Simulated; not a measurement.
# LiS+ (triplet): one geometry, many settings at distance S1–Li2 = 3.340 Å

What do other methods and options give for LiS+ (triplet) at this geometry, and how long do they take?

Method: the settings change from run to run; program: unnamed code, Gaussian basis.

63 further runs of the same task are left out: 43 for a known fault of the program, 18 that didn't finish, 2 set aside as unsound or not needed. Runs told in other sessions of the task aren't counted.

## (1) The geometry

The geometry derives from a PBE0/def2-TZVP stationary point (not a proven minimum). One bond is set to the value named and the two fragments are kept rigid.

2 atoms, charge 1, spin multiplicity 3.

Atoms are counted from 1 here; the program's logs count them from 0.

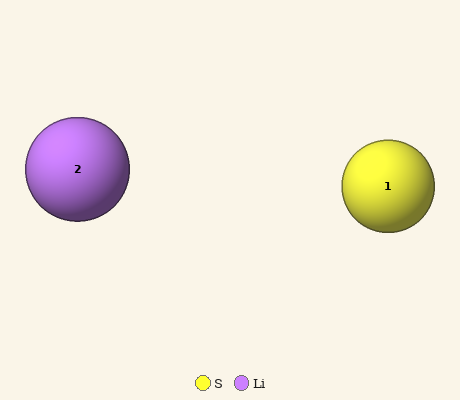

The geometry (sulfur yellow, lithium purple); atoms are numbered from 1 in the order of the file.

## (2) CCSD on ROHF/cc-pVDZ

in.yaml reads:

```yaml
crystal:
  periodic: [false, false, false]
  atoms:
    - {symbol: S, position_ang: [0.000000, 0.000000, 0.000000]}
    - {symbol: Li, position_ang: [0.000000, 0.000000, 3.340000]}
basis:
  gaussian: {orbitals: cc-pVDZ}
total_charge: 1
magnetization: {spin_polarized: false, initial_magnetization: 2}
correlation: {method: ccsd, electrons: valence}
scf: {lower_state_search: off}
output: {forces: true}
```

Run with:

```console
$ dft run in.yaml --threads 1 --pin off --events-out ev --progress --plain --max-ram 2393MiB
```

Standard output, shortened:

```text
Functional definition: HF
  name "HF"
  cite "Fock, Z. Phys. 61, 126 (1930) doi:10.1007/BF01340294"
  parent pbe
[...]
322 factors; integrals over basis functions are off by at most 6.1e-4 eV
[...]
mean field -11013.71859225 eV, -404.7466928987 hartree, gradient 1.6e-6 eV, S^2 2.000000; 0 other end points of the search recorded, 0 dependent functions left out
5 core orbitals not correlated: weight in the atoms' cores, before any rotation towards them, 1.000 or more for the frozen orbitals, at most 0.000 for the correlated occupied ones
reference -11013.71859225 eV, -404.7466928987 hartree; 5, 3 occupied and 22, 24 virtual orbitals, 322 factors
second order -2.37797748 eV of doubles, -0.08237925 eV of singles
cycle   1  -2.85126676 eV  change   -3.9e-1 eV  update   4.0e-2
[...]
cycle  13  -2.96114323 eV  change   -2.6e-7 eV  update   1.8e-7
[...]
Total energy: -11016.67973548 eV, -404.8555129053 hartree
Atom 0 at     0.000000     0.000000     0.000000 Å, force    -0.000000    -0.000000     0.447075 eV/Å
Atom 1 at     0.000000     0.000000     3.340000 Å, force    -0.000000     0.000000    -0.447075 eV/Å
Dipole moment:     0.000000     0.000000     2.475532 e Å
Checks for a lower state left out: starts, cluster_reference, orbital_swaps, neighbouring_geometries, increment
```

Wall time 0.78 s (1 thread of Arm Neoverse V1, shared host).

From the report: correlation -2.9611 eV; T1 0.016; largest double amplitude 0.05.

## (3) BCCD(T) on UHF/cc-pVDZ

in.yaml reads:

```yaml
crystal:
  periodic: [false, false, false]
  atoms:
    - {symbol: S, position_ang: [0.000000, 0.000000, 0.000000]}
    - {symbol: Li, position_ang: [0.000000, 0.000000, 3.340000]}
basis:
  gaussian: {orbitals: cc-pVDZ}
total_charge: 1
magnetization: {spin_polarized: true, initial_magnetization: 2}
hamiltonian: {pseudopotentials: {relativity: scalar}}
correlation: {method: bccd_t, electrons: all}
scf: {lower_state_search: off}
```

Launched as before.

Standard output, shortened:

```text
Functional definition: HF
  name "HF"
  cite "Fock, Z. Phys. 61, 126 (1930) doi:10.1007/BF01340294"
  parent pbe
[...]
322 factors; integrals over basis functions are off by at most 6.1e-4 eV
[...]
mean field -11040.00676152 eV, -405.7127653004 hartree, gradient 2.0e-6 eV, S^2 2.011091; 0 other end points of the search recorded, 0 dependent functions left out
reference -11040.00676152 eV, -405.7127653004 hartree; 10, 8 occupied and 22, 24 virtual orbitals, 322 factors
second order -2.48369273 eV of doubles, -0.00000000 eV of singles
cycle   1  -2.86844234 eV  change   -3.8e-1 eV  update   4.1e-2
[...]
cycle  10  -2.98516223 eV  change    7.8e-6 eV  update   1.0e-5
perturbative correction -0.04459592 eV, -0.0016388697 hartree
Total energy: -11043.03651966 eV, -405.8241068586 hartree
Relativity: scalar
Checks for a lower state left out: stability, starts, cluster_reference, orbital_swaps, neighbouring_geometries, increment
```

Wall time 0.9 s (1 thread of Arm Neoverse V1, shared host).

From the report: ⟨S²⟩ of the determinant 2.011 (pure triplet: 2.00); correlation -3.0298 eV; largest double amplitude 0.04.

## (4) NEVPT2(4,6)/cc-pVDZ

in.yaml reads:

```yaml
crystal:
  periodic: [false, false, false]
  atoms:
    - {symbol: S, position_ang: [0.000000, 0.000000, 0.000000]}
    - {symbol: Li, position_ang: [0.000000, 0.000000, 3.340000]}
basis:
  gaussian: {orbitals: cc-pVDZ}
total_charge: 1
magnetization: {spin_polarized: false, initial_magnetization: 2}
correlation: {method: sc_nevpt2, electrons: outside_noble_gas, active_space: {window: {electrons: 4, orbitals: 6}}}
accuracy: high
output: {forces: true}
```

Launched as before.

Standard output, shortened:

```text
Functional definition: HF
  name "HF"
  cite "Fock, Z. Phys. 61, 126 (1930) doi:10.1007/BF01340294"
  parent pbe
[...]
595 factors; integrals over basis functions are off by at most 3.4e-9 eV
[...]
mean field -11013.71859739 eV, -404.7466930873 hartree, gradient 2.9e-8 eV, S^2 2.000000; 9 other end points of the search recorded, 0 dependent functions left out
reference -11013.71859739 eV, -404.7466930873 hartree; 10, 8 occupied and 22, 24 virtual orbitals, 595 factors
state -11014.62565624 eV, -404.7800268855 hartree
state -11014.62565624 eV, -404.7800268855 hartree; corrected -11016.34069057 eV, -404.8430532347 hartree
state -11014.48782409 eV, -404.7749616473 hartree
state -11014.48782409 eV, -404.7749616473 hartree; corrected -11016.29277570 eV, -404.8412923956 hartree
state -11014.62565624 eV, -404.7800268855 hartree; corrected -11016.34069057 eV, -404.8430532347 hartree
[...]
Total energy: -11016.34069057 eV, -404.8430532347 hartree
Atom 0 at     0.000000     0.000000     0.000000 Å, force    -0.000000    -0.000000     0.432818 eV/Å
Atom 1 at     0.000000     0.000000     3.340000 Å, force     0.000000    -0.000000    -0.432818 eV/Å
Dipole moment:     0.000000     0.000000     2.500222 e Å
```

It took 2.9 s on 1 thread of Arm Neoverse V1, shared host.

From the report: 56 determinants; active occupations 1.98, 1.00, 1.00, 0.01, 0.01, 0.01.

## (5) HF (ROHF)/cc-pVDZ

in.yaml reads:

```yaml
crystal:
  periodic: [false, false, false]
  atoms:
    - {symbol: S, position_ang: [0.000000, 0.000000, 0.000000]}
    - {symbol: Li, position_ang: [0.000000, 0.000000, 3.340000]}
basis:
  gaussian: {orbitals: cc-pVDZ}
total_charge: 1
magnetization: {spin_polarized: false, initial_magnetization: 2}
hamiltonian: {xc: hf, pseudopotentials: {relativity: none}}
output: {orbitals: {seedname: orbitals}}
```

Launched as before.

Standard output:

```text
Functional definition: HF
  name "HF"
  cite "Fock, Z. Phys. 61, 126 (1930) doi:10.1007/BF01340294"
  parent pbe
  exchange = exact_x
  correlation = 0
322 factors; integrals over basis functions are off by at most 6.1e-4 eV
mean field evaluation 1: about -11013.2745 eV, gradient 1.0e1 eV
mean field evaluation 2: about -11013.2937 eV, gradient 1.0e1 eV
mean field evaluation 4: about -11013.7134 eV, gradient 5.9e-1 eV
mean field evaluation 8: about -11013.7183 eV, gradient 1.4e-1 eV
mean field evaluation 16: about -11001.4529 eV, gradient 9.8e0 eV
mean field evaluation 32: about -11013.1497 eV, gradient 4.9e0 eV
mean field evaluation 64: about -11013.2502 eV, gradient 2.3e0 eV
mean field -11013.71859225 eV, -404.7466928987 hartree, gradient 2.3e-5 eV, S^2 2.000000; 4 other end points of the search recorded, 0 dependent functions left out
reference -11013.71859225 eV, -404.7466928987 hartree; 10, 8 occupied and 22, 24 virtual orbitals, 322 factors
Total energy: -11013.71859225 eV, -404.7466928987 hartree
```

Wall time 0.27 s (1 thread of Arm Neoverse V1, shared host).

## (6) CISD/cc-pVDZ

Edit in.yaml of step 5 so:

```diff
@@ -9,3 +9,2 @@
 magnetization: {spin_polarized: false, initial_magnetization: 2}
-hamiltonian: {xc: hf, pseudopotentials: {relativity: none}}
-output: {orbitals: {seedname: orbitals}}
+correlation: {active_space: {ras: {orbitals: [3, 2, 22], electrons: 8, max_holes: 2, max_particles: 2}, fixed_orbitals: true}}
```

Same command.

Standard output:

```text
Functional definition: HF
  name "HF"
  cite "Fock, Z. Phys. 61, 126 (1930) doi:10.1007/BF01340294"
  parent pbe
  exchange = exact_x
  correlation = 0
322 factors; integrals over basis functions are off by at most 6.1e-4 eV
mean field evaluation 1: about -11013.2745 eV, gradient 1.0e1 eV
mean field evaluation 2: about -11013.2937 eV, gradient 1.0e1 eV
mean field evaluation 4: about -11013.7134 eV, gradient 5.9e-1 eV
mean field evaluation 8: about -11013.7183 eV, gradient 1.4e-1 eV
mean field evaluation 16: about -11013.2087 eV, gradient 3.6e0 eV
mean field evaluation 32: about -11013.7143 eV, gradient 2.0e-1 eV
mean field evaluation 64: about -11013.2834 eV, gradient 2.2e-1 eV
mean field -11013.71859225 eV, -404.7466928987 hartree, gradient 1.6e-6 eV, S^2 2.000000; 9 other end points of the search recorded, 0 dependent functions left out
reference -11013.71859225 eV, -404.7466928987 hartree; 10, 8 occupied and 22, 24 virtual orbitals, 322 factors
state -11016.61005667 eV, -404.8529522562 hartree
Total energy: -11016.61005667 eV, -404.8529522562 hartree
```

It took 0.96 s on 1 thread of Arm Neoverse V1, shared host.

From the report: 10,552 determinants.

## (7) CASSCF(2,10)/cc-pVDZ

in.yaml reads:

```yaml
crystal:
  periodic: [false, false, false]
  atoms:
    - {symbol: S, position_ang: [0.000000, 0.000000, 0.000000]}
    - {symbol: Li, position_ang: [0.000000, 0.000000, 3.340000]}
basis:
  gaussian: {orbitals: cc-pVDZ, fitting: {mean_field: def2-universal-jkfit}}
total_charge: 1
magnetization: {spin_polarized: false, initial_magnetization: 2}
correlation: {active_space: {window: {electrons: 2, orbitals: 10}}}
```

The command is unchanged.

Standard output:

```text
Functional definition: HF
  name "HF"
  cite "Fock, Z. Phys. 61, 126 (1930) doi:10.1007/BF01340294"
  parent pbe
  exchange = exact_x
  correlation = 0
179 factors; integrals over basis functions are off by at most 2.2e-1 eV
mean field evaluation 1: about -11013.2871 eV, gradient 1.0e1 eV
mean field evaluation 2: about -11013.6869 eV, gradient 2.2e0 eV
mean field evaluation 4: about -11013.7183 eV, gradient 1.4e-1 eV
mean field evaluation 8: about -11013.2837 eV, gradient 7.3e-2 eV
mean field evaluation 16: about -11013.4925 eV, gradient 1.6e0 eV
mean field -11013.71859073 eV, -404.7466928427 hartree, gradient 5.2e-7 eV, S^2 2.000000; 7 other end points of the search recorded, 0 dependent functions left out
reference -11013.71859073 eV, -404.7466928427 hartree; 10, 8 occupied and 22, 24 virtual orbitals, 179 factors
state -11013.91864025 eV, -404.7540445269 hartree
Total energy: -11013.91864025 eV, -404.7540445269 hartree
```

It took 1.8 s on 1 thread of Arm Neoverse V1, shared host.

From the report: 100 determinants; active occupations 1.00, 1.00, 0.00, 0.00, 0.00, 0.00, 0.00, 0.00, 0.00, 0.00.

## (8) MP2 on ROHF/6-31G*

in.yaml reads:

```yaml
crystal:
  periodic: [false, false, false]
  atoms:
    - {symbol: S, position_ang: [0.000000, 0.000000, 0.000000]}
    - {symbol: Li, position_ang: [0.000000, 0.000000, 3.340000]}
basis:
  gaussian: {orbitals: "6-31G*"}
total_charge: 1
magnetization: {spin_polarized: false, initial_magnetization: 2}
hamiltonian: {pseudopotentials: {relativity: none}}
correlation: {method: mp2, electrons: outside_noble_gas}
accuracy: high
output: {forces: true}
```

The command is unchanged.

Standard output, shortened:

```text
Functional definition: HF
  name "HF"
  cite "Fock, Z. Phys. 61, 126 (1930) doi:10.1007/BF01340294"
  parent pbe
[...]
550 factors; integrals over basis functions are off by at most 3.2e-9 eV
[...]
mean field -11013.10364802 eV, -404.7240941150 hartree, gradient 7.6e-9 eV, S^2 2.000000; 7 other end points of the search recorded, 0 dependent functions left out
[...]
6 core orbitals not correlated: weight in the atoms' cores, before any rotation towards them, 1.000 or more for the frozen orbitals, at most 0.000 for the correlated occupied ones
reference -11013.10364802 eV, -404.7240941150 hartree; 4, 2 occupied and 24, 26 virtual orbitals, 550 factors
second order -2.19382067 eV of doubles, -0.07800323 eV of singles
[...]
Total energy: -11015.37547192 eV, -404.8075821036 hartree
Atom 0 at     0.000000     0.000000     0.000000 Å, force     0.000000     0.000000     0.453202 eV/Å
Atom 1 at     0.000000     0.000000     3.340000 Å, force    -0.000000    -0.000000    -0.453202 eV/Å
Dipole moment:    -0.000000     0.000000     2.513967 e Å
```

It took 0.81 s on 1 thread of Arm Neoverse V1, shared host.

## (9) CASSCF(4,4)/def2-SVP

in.yaml reads:

```yaml
crystal:
  periodic: [false, false, false]
  atoms:
    - {symbol: S, position_ang: [0.000000, 0.000000, 0.000000]}
    - {symbol: Li, position_ang: [0.000000, 0.000000, 3.340000]}
basis:
  gaussian: {orbitals: def2-SVP}
total_charge: 1
magnetization: {spin_polarized: false, initial_magnetization: 2}
correlation: {active_space: {window: {electrons: 4, orbitals: 4}}}
scf: {lower_state_search: full}
output: {forces: true}
```

Same command.

Standard output, shortened:

```text
Functional definition: HF
  name "HF"
  cite "Fock, Z. Phys. 61, 126 (1930) doi:10.1007/BF01340294"
  parent pbe
[...]
287 factors; integrals over basis functions are off by at most 2.0e-4 eV
[...]
mean field -11010.11750566 eV, -404.6143554074 hartree, gradient 1.2e-6 eV, S^2 2.000000; 13 other end points of the search recorded, 0 dependent functions left out
reference -11010.11750566 eV, -404.6143554074 hartree; 10, 8 occupied and 17, 19 virtual orbitals, 287 factors
state -11010.44088863 eV, -404.6262395121 hartree
[...]
Total energy: -11010.44088863 eV, -404.6262395121 hartree
Atom 0 at     0.000000     0.000000     0.000000 Å, force    -0.000000    -0.000000     0.415605 eV/Å
Atom 1 at     0.000000     0.000000     3.340000 Å, force     0.000000     0.000000    -0.415605 eV/Å
Dipole moment:    -0.000000    -0.000000     2.526300 e Å
```

Run time: 0.96 s. Hardware: 1 thread of Arm Neoverse V1, shared host.

From the report: 36 determinants; active occupations 1.99, 1.00, 1.00, 0.01.

## (10) NEVPT4(SD)(2,4)/cc-pVDZ

in.yaml reads:

```yaml
crystal:
  periodic: [false, false, false]
  atoms:
    - {symbol: S, position_ang: [0.000000, 0.000000, 0.000000]}
    - {symbol: Li, position_ang: [0.000000, 0.000000, 3.340000]}
basis:
  gaussian: {orbitals: cc-pVDZ}
total_charge: 1
magnetization: {spin_polarized: false, initial_magnetization: 2}
hamiltonian: {pseudopotentials: {relativity: scalar}}
correlation: {method: fic_nevpt4_sd, electrons: outside_noble_gas, active_space: {window: {electrons: 2, orbitals: 4}, states: [{multiplicity: 3, weights: [1, 1, 1]}], root: 0}}
accuracy: high
```

Launched as before.

Standard output, shortened:

```text
Functional definition: HF
  name "HF"
  cite "Fock, Z. Phys. 61, 126 (1930) doi:10.1007/BF01340294"
  parent pbe
[...]
595 factors; integrals over basis functions are off by at most 3.4e-9 eV
[...]
mean field -11039.88212091 eV, -405.7081848427 hartree, gradient 2.9e-8 eV, S^2 2.000000; 9 other end points of the search recorded, 0 dependent functions left out
reference -11039.88212091 eV, -405.7081848427 hartree; 10, 8 occupied and 22, 24 virtual orbitals, 595 factors
state -11039.52617583 eV, -405.6951041022 hartree
state -11032.37009346 eV, -405.4321229256 hartree
state -11032.32275589 eV, -405.4303833019 hartree
state -11039.52617583 eV, -405.6951041022 hartree; corrected -11042.90666149 eV, -405.8193346586 hartree
state -11032.37009346 eV, -405.4321229256 hartree; corrected -11035.29663671 eV, -405.5396714065 hartree
state -11032.32275589 eV, -405.4303833019 hartree; corrected -11035.28568021 eV, -405.5392687624 hartree
Total energy: -11042.90666149 eV, -405.8193346586 hartree
Relativity: scalar
```

Wall time 1.7 s (1 thread of Arm Neoverse V1, shared host).

From the report: 4 determinants; active occupations (of the averaged states) 0.67, 0.67, 0.66, 0.00.

## (11) All runs side by side

Where basis and cores are those of an earlier FCI/cc-pVDZ run (-11016.7314 eV), and the records show the same count of frozen orbitals and kind of state, the miss against it is given; a blank cell means that this couldn't be shown.

| level | correlated | functions | energy (eV) | from FCI (meV) | time |
| --- | --- | --- | --- | --- | --- |
| CCSD on ROHF/cc-pVDZ | valence | 32 | -11016.6797 |  | 0.78 s |
| BCCD(T) on UHF/cc-pVDZ (relativity set) | all | 32 | -11043.0365 |  | 0.9 s |
| NEVPT2(4,6)/cc-pVDZ | outside noble gas | 32 | -11016.3407 | 390.7 | 2.9 s |
| HF (ROHF)/cc-pVDZ |  | 32 | -11013.7186 |  | 0.27 s |
| CISD/cc-pVDZ | valence | 32 | -11016.6101 |  | 0.96 s |
| CASSCF(2,10)/cc-pVDZ |  | 32 | -11013.9186 | 2812.7 | 1.8 s |
| MP2 on ROHF/6-31G* | outside noble gas | 34 | -11015.3755 |  | 0.81 s |
| CASSCF(4,4)/def2-SVP |  | 27 | -11010.4409 |  | 0.96 s |
| NEVPT4(SD)(2,4)/cc-pVDZ (lowest root of an average, relativity set) | outside noble gas | 32 | -11042.9067 |  | 1.7 s |

## (12) What came out

| quantity | value |
| --- | --- |
| runs | 9 |
| quickest | HF (ROHF)/cc-pVDZ, 0.27 s |
| slowest | NEVPT2(4,6)/cc-pVDZ, 2.9 s |

What this shows: Total energies in different bases, with other cores or another treatment of relativity can't be set against each other. NEVPT2(4,6)/cc-pVDZ took 11 times as long as HF (ROHF)/cc-pVDZ; the jobs differ in more than the method. Hartree-Fock, CASSCF and CASCI lack dynamic correlation by design.
